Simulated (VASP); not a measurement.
# A vacancy on the Si site in a supercell of SiC (Moissanite 3C), part 7 of 17

How easily does a vacancy on the Si site form in SiC (Moissanite 3C)? The host is relaxed first, then a supercell is run with and without the defect. The start is a cell from a database of measured crystal structures.

VASP 6.6.1, plane waves and PAW; the level of theory is named at each step.

So far. Step 9 (Perfect supercell, share of exact exchange, functional …): The run ends at a pressure of -0.73 GPa, with forces up to 0.041 eV/Å.

## (10) Defect, share of exact exchange, functional PBE, share of exact exchange 0

This step: PBE, spin-polarised, with small moments to start from; plane waves and PAW (Si, C) (VASP 6.6.1).

System of this step: Moissanite 3C. The cell holds 71 atoms: 35 Si and 36 C. Its edges and angles: a = 9.292 Å, b = 9.292 Å, c = 12.389 Å, α = 60.0°, β = 60.0°, γ = 60.0°. It derives from SiC (Moissanite 3C). Nearest the centre at fractional (0.000, 0.000, 0.000): C63 at 2.06 Å, C71 at 2.06 Å, C68 at 2.08 Å, C47 at 2.08 Å, Si28 at 3.07 Å, Si24 at 3.07 Å, Si3 at 3.08 Å, Si4 at 3.08 Å. The cell carries charge −1.

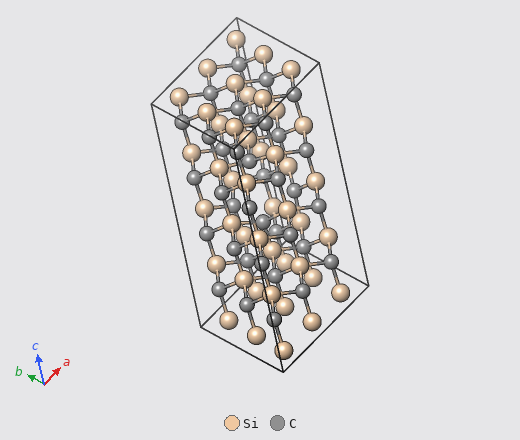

The cell of this step (silicon light orange, carbon grey). Some periodic images of atoms are drawn too.

This cell carries charge -1, set by NELECT and balanced by a uniform background.

File INCAR:

```
SYSTEM = Si35C36
PREC = Normal
ENCUT = 400
EDIFF = 1E-04
NELM = 100
ISMEAR = 0
SIGMA = 0.05
LREAL = Auto
ALGO = Normal
GGA = PE
NELECT = 285
NBANDS = 192
ISPIN = 2
MAGMOM = 0 0 0 0 0 0 0 0 0 0 0 0 0 0 0 0 0 0 0 0 0 0 0 0 0 0 0 0 0 0 0 0 0 0 0 0 0 0 0 0 0 0 0 0 0 0 0.6 0 0 0 0 0 0 0 0 0 0 0 0 0 0 0 0.6 0 0 0 0 0.6 0 0 0.6
LORBIT = 11
LWAVE = .FALSE.
LCHARG = .FALSE.
ISYM = 0
```

File POSCAR:

```
Si35C36
1.0
    0.0000000000      6.5701792017      6.5701792017
    6.5701792017      0.0000000000      6.5701792017
    8.7602389356      8.7602389356      0.0000000000
Si C
35 36
Direct
    0.0005525422      0.0009235253      0.2479688240
    0.0001797771      0.0001178391      0.4998019732
    0.9997614272      0.9997488248      0.7519487489
    0.9999417537      0.3312273686      0.9998915579
    0.9998577822      0.3336013576      0.2498288217
    0.9997792455      0.3327073899      0.5008869114
    0.9996612036      0.3319278968      0.7516169046
    0.9998712092      0.6683817107      0.0001567691
    0.9997480340      0.6676922595      0.2491852195
    0.9997605402      0.6677122208      0.4992172326
    0.9992324262      0.6665057638      0.7506252572
    0.3311294154      0.0005668474      0.0003364494
    0.3335444727      0.0000090910      0.2498522660
    0.3326376236      0.9999180498      0.5007965076
    0.3327883673      0.9999658626      0.7505741412
    0.3335735556      0.3331935193      0.9999618249
    0.3333526099      0.3334867643      0.2499518402
    0.3332765590      0.3333545384      0.5001308413
    0.3330267263      0.3328057581      0.7505293791
    0.3308317218      0.6678562170      0.0005264034
    0.3331078798      0.6672384831      0.2494775564
    0.3331306832      0.6667039146      0.5001787151
    0.3328995601      0.6668737312      0.7506018322
    0.6691597112      0.0001803000      0.0003306336
    0.6673407760      0.0001735936      0.2492511137
    0.6679258537      0.9998886541      0.4989675009
    0.6670539252      0.9993594267      0.7502117602
    0.6695226692      0.3298688725      0.0002333034
    0.6671730097      0.3332614310      0.2493953862
    0.6667310501      0.3332298651      0.5000830009
    0.6671610541      0.3326439639      0.7506345647
    0.6673672399      0.6665521045      0.9995673623
    0.6669835687      0.6671361009      0.2495807316
    0.6667739649      0.6669115790      0.5000271028
    0.6671182525      0.6666919125      0.7500469279
    0.2499159963      0.2500529710      0.1876816392
    0.2498881639      0.2500442950      0.4375928832
    0.2503644022      0.2502093547      0.6871379500
    0.2502587732      0.2500977828      0.9377329059
    0.2497143369      0.5830533390      0.1878303292
    0.2502212959      0.5836361782      0.4371226987
    0.2499507612      0.5832861604      0.6877033022
    0.2501127094      0.5827131635      0.9378591437
    0.2501613782      0.9171587530      0.1874373078
    0.2501521099      0.9168354644      0.4374686165
    0.2498420014      0.9168188512      0.6876511511
    0.2748013102      0.9084026282      0.9315090117
    0.5828016834      0.2500226533      0.1877993036
    0.5836127621      0.2503211652      0.4370783864
    0.5834669174      0.2499474052      0.6875831288
    0.5830520430      0.2498806303      0.9378562972
    0.5832916728      0.5834969634      0.1874451373
    0.5833214480      0.5834242824      0.4374466718
    0.5832788480      0.5831757908      0.6877239073
    0.5835709759      0.5828470559      0.9375927907
    0.5828615205      0.9169176399      0.1877749519
    0.5815675830      0.9169975550      0.4384961242
    0.5855695803      0.9170009416      0.6855215038
    0.5836667048      0.9167579884      0.9376499275
    0.9170308328      0.2503577933      0.1874070828
    0.9168072829      0.2501572585      0.4374710129
    0.9169650070      0.2496165293      0.6877047456
    0.9097938135      0.2713539432      0.9322150855
    0.9167865408      0.5829384760      0.1877644087
    0.9168213288      0.5817216466      0.4384413127
    0.9172838056      0.5848378780      0.6857071235
    0.9173918037      0.5825370414      0.9380182674
    0.9083616384      0.9088057365      0.2055003535
    0.9178306482      0.9177110749      0.4367026223
    0.9172335796      0.9168976655      0.6863098690
    0.9095192001      0.9090045164      0.9325424912
```

File KPOINTS:

```
Automatic mesh
0
Gamma
1 1 1
0 0 0
```

Potentials, in the order of the species: Si and C (PBE family, release 64).

The run is started by

```console
> export OMP_NUM_THREADS=5
> mpirun -np 1 vasp_gam
```

The log of the run:

```text
[... set-up lines as in an earlier step ...]
 entering main loop
       N       E                     dE             d eps       ncg     rms          rms(c)
DAV:   1     0.143325548011E+04    0.14333E+04   -0.12716E+05   784   0.115E+03
DAV:   2    -0.424848083499E+03   -0.18581E+04   -0.17323E+04   984   0.258E+02
DAV:   3    -0.575606445754E+03   -0.15076E+03   -0.14856E+03   928   0.723E+01
DAV:   4    -0.579576167931E+03   -0.39697E+01   -0.39477E+01   912   0.129E+01
DAV:   5    -0.579695099866E+03   -0.11893E+00   -0.11872E+00   904   0.220E+00BRMIX: very serious problems
 the old and the new charge density differ
 old charge density:   284.00000 new  284.99999
    0.521E+01
DAV:   6    -0.515298108786E+03    0.64397E+02   -0.21401E+02   848   0.231E+01    0.232E+01
DAV:   7    -0.513329779029E+03    0.19683E+01   -0.18677E+01   936   0.734E+00    0.104E+01
DAV:   8    -0.513062750469E+03    0.26703E+00   -0.14002E+00   880   0.254E+00    0.383E+00
DAV:   9    -0.513115757702E+03   -0.53007E-01   -0.20824E-01   872   0.122E+00    0.123E+00
DAV:  10    -0.513126266999E+03   -0.10509E-01   -0.29542E-02   936   0.368E-01    0.433E-01
DAV:  11    -0.513128789323E+03   -0.25223E-02   -0.42219E-03   832   0.138E-01    0.248E-01
DAV:  12    -0.513130081423E+03   -0.12921E-02   -0.11941E-03   840   0.881E-02    0.899E-02
DAV:  13    -0.513130278748E+03   -0.19732E-03   -0.24467E-04   696   0.420E-02    0.372E-02
DAV:  14    -0.513130304232E+03   -0.25485E-04   -0.58855E-05   440   0.190E-02
   1 F= -.51313030E+03 E0= -.51313030E+03  d E =-.524385E-12  mag=     2.9999
```

It took 24 s on 1 × NVIDIA H100 80GB HBM3, 81559 MiB with 1 MPI rank of AMD EPYC 7R13 (Zen 3), card shared with another run, shared host; peak memory 1.9 GiB.

OUTCAR, selected parts (step 10):

```text
NELECT = 285

 ion  position               nearest neighbor table
   1  0.001  0.001  0.248-  68 1.84  60 1.89  44 1.89  69 1.91  12 3.07   4 3.07  25 3.09   9 3.09
                            29 3.09  21 3.10   5 3.10  26 3.10  13 3.10  10 3.10   2 3.11
   2  0.000  0.000  0.500-  70 1.89  69 1.89  45 1.90  61 1.90  26 3.09  10 3.09  14 3.09   6 3.10
                            22 3.10  30 3.10  13 3.10   5 3.10  27 3.10  11 3.10   1 3.11   3 3.12
   3  1.000  1.000  0.752-  71 1.83  62 1.90  46 1.90  70 1.92  24 3.07   8 3.08   7 3.08  15 3.09
                            31 3.09  23 3.09   6 3.10  14 3.10  27 3.10  11 3.11   2 3.12
   4  1.000  0.331  1.000-  63 1.83  60 1.90  39 1.90  67 1.91   1 3.07   7 3.07  28 3.07  12 3.07
                            29 3.09  19 3.09  11 3.10  32 3.10   5 3.11  16 3.11   8 3.13
   5  1.000  0.334  0.250-  60 1.89  64 1.89  36 1.90  61 1.90  29 3.10  33 3.10   2 3.10  30 3.10
                            16 3.10  17 3.10   1 3.10   9 3.10  13 3.10   8 3.10   6 3.11   4 3.11
   6  1.000  0.333  0.501-  65 1.89  62 1.89  61 1.90  37 1.90  31 3.09  14 3.09   2 3.10  18 3.10
                            30 3.10  34 3.10   3 3.10   7 3.10  10 3.10  17 3.10   5 3.11   9 3.12
   7  1.000  0.332  0.752-  63 1.83  62 1.90  38 1.90  66 1.92  28 3.07   4 3.07   3 3.08  15 3.09
                            31 3.09  19 3.09  35 3.10  11 3.10   6 3.10  18 3.11  10 3.12
   8  1.000  0.668  0.000-  71 1.83  64 1.90  43 1.90  67 1.91  20 3.08   3 3.08  24 3.08   9 3.08
                            33 3.09  23 3.09  32 3.10   5 3.10  11 3.10  16 3.11   4 3.13
   9  1.000  0.668  0.249-  68 1.84  64 1.89  40 1.90  65 1.91  20 3.08   8 3.08  25 3.09  33 3.09
                             1 3.09  21 3.10  10 3.10   5 3.10  34 3.10  17 3.10   6 3.12
  10  1.000  0.668  0.499-  66 1.89  65 1.90  69 1.90  41 1.90  26 3.08  34 3.09   2 3.09  21 3.10
                             9 3.10  22 3.10  35 3.10   6 3.10  18 3.10   1 3.10  11 3.11   7 3.12
  11  0.999  0.667  0.751-  67 1.90  66 1.90  70 1.90  42 1.90  32 3.08  35 3.09  27 3.09   7 3.10
                            19 3.10   4 3.10  23 3.10  22 3.10   8 3.10   2 3.10  10 3.11   3 3.11
  12  0.331  0.001  0.000-  47 1.83  44 1.89  39 1.89  59 1.92   1 3.07   4 3.07  15 3.09  19 3.09
                            20 3.09  21 3.09  16 3.10  13 3.10  27 3.11  32 3.11  24 3.14
  13  0.334  0.000  0.250-  56 1.89  44 1.89  36 1.90  45 1.90  33 3.10  16 3.10  21 3.10   2 3.10
[...]
70  0.917  0.917  0.686-   2 1.89  27 1.90  11 1.90   3 1.92
  71  0.910  0.909  0.933-  24 1.83   8 1.83   3 1.83

   k-points           NKPTS =      1   k-points in BZ     NKDIM =      1   number of bands    NBANDS=    192

 E-fermi :   8.6592

 spin component 1
 k-point     1 :       0.0000    0.0000    0.0000
  band No.  band energies     occupation
    ...
    141       7.5537      1.00000
    142       8.0375      1.00000
    143       8.3843      1.00000
    144       8.4142      1.00000
    145      10.3006      0.00000
    146      10.3730      0.00000
    147      10.3749      0.00000
    148      10.4135      0.00000
    149      10.5537      0.00000
    150      10.5647      0.00000
    ...

 spin component 2
 k-point     1 :       0.0000    0.0000    0.0000
  band No.  band energies     occupation
    ...
    137       7.1187      1.00000
    138       7.1890      1.00000
    139       7.5983      1.00000
    140       7.6121      1.00000
    141       7.6149      1.00000
    142       9.0490      0.00000
    143       9.5231      0.00000
    144       9.5707      0.00000
    145      10.3168      0.00000
    146      10.3866      0.00000
    ...

  Total       10.0448683      9.8922351     11.5487294     -8.6949990      8.3277564      8.1743312
  in kB       21.2791585     20.9558188     24.4649544    -18.4195808     17.6416101     17.3165924
  external PRESSURE =      22.2333105 kB  Pullay stress =       0.0000000 kB

 POSITION                                       TOTAL-FORCE (eV/Angst)
 -----------------------------------------------------------------------------------
      2.17833      2.17590      0.00970        -0.151100     -0.115822      0.041498
      4.37916      4.37957      0.00196         0.010544      0.016131      0.043551
     13.15578     13.15586     13.13714        -0.196535     -0.153636      0.169408
     10.93551     15.32909      8.74602        -0.005961      0.193701      0.066188
      4.38038      8.75780      8.76107        -0.029119     -0.039904      0.030974
      6.57384     10.95662      8.75468        -0.074136     -0.043941      0.036725
      8.76517     13.15230      8.74878        -0.110005     -0.125294      0.152432
      4.39276      6.57071     10.96072        -0.094075      0.157993      0.006529
      6.56978      8.75145     10.95538        -0.022020      0.006984      0.053270
      8.76025     10.94187     10.95559        -0.065069     -0.031190      0.018946
     10.95472     13.14079     10.94420        -0.072243     -0.065952      0.090089
      0.00667      2.17853      2.17930        -0.088841      0.030938      0.058655
      2.18883      4.38021      2.19151        -0.049058     -0.038672      0.012167
     10.95674      6.57259      8.75513        -0.037292     -0.059532      0.023344
     13.14516      8.76169      8.75643        -0.058476      0.066279      0.048867
     10.94905     10.95154      4.38078        -0.006676     -0.042302      0.004704
      4.38071      4.37982      4.38125        -0.016961     -0.030906      0.038925
      6.57146      6.57095      4.37989        -0.027850     -0.028007      0.016096
      8.76141      8.76286      4.37464        -0.031057     -0.024926      0.032304
      4.39255      2.17824      6.56156        -0.081232      0.045682      0.110055
      6.56936      4.37406      6.57245        -0.051958     -0.029884      0.032215
      8.76205      6.57041      6.56909        -0.023892     -0.028867      0.015720
     10.95693      8.76266      6.56869        -0.036523     -0.016856      0.023161
      0.00408      4.39940      4.39768        -0.000907     -0.190050     -0.138926
[...]
-----------------------------------------------------------------------------------
    total drift:                               -0.017711     -0.049222     -0.018535

  FREE ENERGIE OF THE ION-ELECTRON SYSTEM (eV)
  ---------------------------------------------------
  free  energy   TOTEN  =      -513.1303042324 eV

  energy  without entropy=     -513.1303042324  energy(sigma->0) =     -513.13030423

 magnetization (x)
# of ion       s       p       d       tot
------------------------------------------
    1       -0.002  -0.005   0.000  -0.007
    2        0.000   0.006   0.000   0.006
    3       -0.002  -0.002   0.000  -0.004
    4       -0.002  -0.003   0.000  -0.005
    5       -0.000  -0.001   0.000  -0.001
    6        0.001   0.002   0.000   0.003
    7       -0.002  -0.004   0.000  -0.006
    8       -0.002  -0.002   0.000  -0.005
    9       -0.002  -0.004   0.000  -0.006
   10        0.001   0.001   0.000   0.001
   11       -0.000  -0.001   0.000  -0.001
   12       -0.002  -0.003   0.000  -0.006
   13       -0.000  -0.001   0.000  -0.001
   14        0.001   0.002   0.000   0.003
   15       -0.002  -0.004   0.000  -0.006
   16       -0.000  -0.001   0.000  -0.001
   17       -0.000  -0.000   0.000  -0.001
   18       -0.000  -0.000   0.000  -0.000
   19       -0.000   0.000   0.000   0.000
   20       -0.002  -0.003   0.000  -0.005
   21       -0.000   0.000   0.000   0.000
   22       -0.000   0.000   0.000   0.000
   23       -0.000   0.000   0.000   0.000
[...]
--------------------------------------------------
tot          0.090   1.464   0.000   1.554

[... 4 parts as in an earlier step ...]

[... 3 further parts left out ...]
```

Numbers from this step:

| Item | Value |
| --- | --- |
| electronic cycles | 14 |
| electrons | 285 |
| free energy (TOTEN) | -513.1303 eV |
| Fermi energy | 8.659 eV |
| moment of the cell, from the last line of the log | 3 μB |
| gap on the k-mesh | 0.6348 eV |
| least direct gap on the k-mesh | 0.6348 eV |

Spin moment in the PAW sphere by element, in μB:

| element | atoms | mean | spread (r.m.s.) | least | largest |
| --- | --- | --- | --- | --- | --- |
| Si | 35 | -0.002 | 0.003 | -0.007 | 0.006 |
| C | 36 | 0.045 | 0.097 | -0.001 | 0.325 |

The atoms nearest the centre:

| atom | distance (Å) | spin moment in the PAW sphere (μB) |
| --- | --- | --- |
| C63 | 2.06 | 0.309 |
| C71 | 2.06 | 0.325 |
| C68 | 2.08 | 0.308 |
| C47 | 2.08 | 0.317 |
| Si28 | 3.07 | -0.005 |
| Si24 | 3.07 | -0.005 |
| Si3 | 3.08 | -0.004 |
| Si4 | 3.08 | -0.005 |
| Si1 | 3.08 | -0.007 |
| Si20 | 3.08 | -0.005 |
| Si7 | 3.08 | -0.006 |
| Si8 | 3.08 | -0.005 |
| Si12 | 3.08 | -0.006 |
| Si9 | 3.09 | -0.006 |

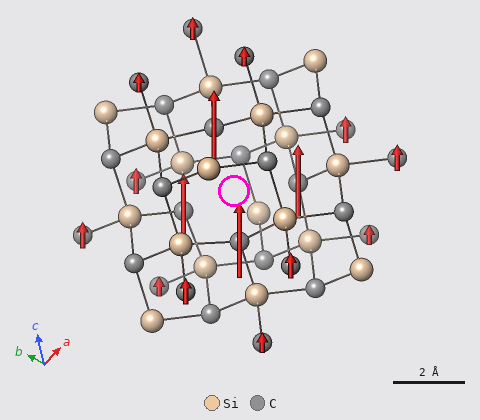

Spin moment in the PAW sphere as arrows, the longest 0.325 μB. Up and down stand for the sign. Atoms within 5 Å of the centre. A ring marks the centre wherever it is empty. Arrows give size and sign along the axis of quantisation, drawn up and down the page. Each arrow also spans its atom, so small moments look longer than they are.

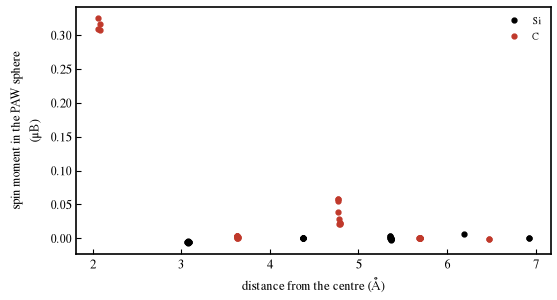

Spin moment in the PAW sphere against distance from the centre.

Force (size) by element, in eV/Å:

| element | atoms | mean | spread (r.m.s.) | least | largest |
| --- | --- | --- | --- | --- | --- |
| Si | 35 | 0.096 | 0.072 | 0.026 | 0.302 |
| C | 36 | 0.082 | 0.064 | 0.021 | 0.388 |

The atoms nearest the centre:

| atom | distance (Å) | force (eV/Å) |
| --- | --- | --- |
| C63 | 2.06 | 0.081, -0.069, 0.088 |
| C71 | 2.06 | -0.037, -0.036, -0.075 |
| C68 | 2.08 | 0.242, 0.253, -0.167 |
| C47 | 2.08 | -0.039, -0.005, 0.049 |
| Si28 | 3.07 | 0.153, -0.178, -0.020 |
| Si24 | 3.07 | -0.001, -0.190, -0.139 |
| Si3 | 3.08 | -0.197, -0.154, 0.169 |
| Si4 | 3.08 | -0.006, 0.194, 0.066 |
| Si1 | 3.08 | -0.151, -0.116, 0.041 |
| Si20 | 3.08 | -0.081, 0.046, 0.110 |
| Si7 | 3.08 | -0.110, -0.125, 0.152 |
| Si8 | 3.08 | -0.094, 0.158, 0.007 |
| Si12 | 3.08 | -0.089, 0.031, 0.059 |
| Si9 | 3.09 | -0.022, 0.007, 0.053 |

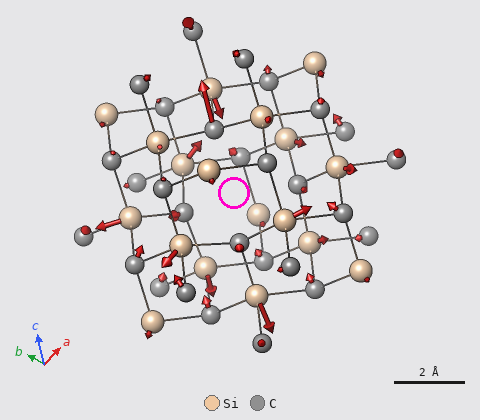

Force as arrows, the longest 0.388 eV/Å. Atoms within 5 Å of the centre. A ring marks the centre wherever it is empty.

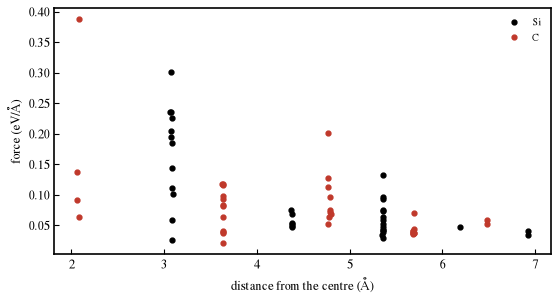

Force against distance from the centre.

Energy at zero smearing: -513.13030 eV.

(Part 7 of 17 ends here.)

[Lines on the potential files, build, host, timing and source positions are cut from VASP's logs without a mark.]

[Logs are printed without paths, hosts, clocks, repeated set-up lines and the standing remarks that a program may print on its own settings, such as how far it seeks lower states.]

[Hosts, paths, dates, database ids (printed as entryN), source tags and the programs' standing remarks are cut or masked in the printed files.]

[Runs that stopped without an error message from VASP are left out.]

[In band tables of VASP the shares of atoms and orbitals are scaled to a sum of 1 inside the atoms' spheres.]
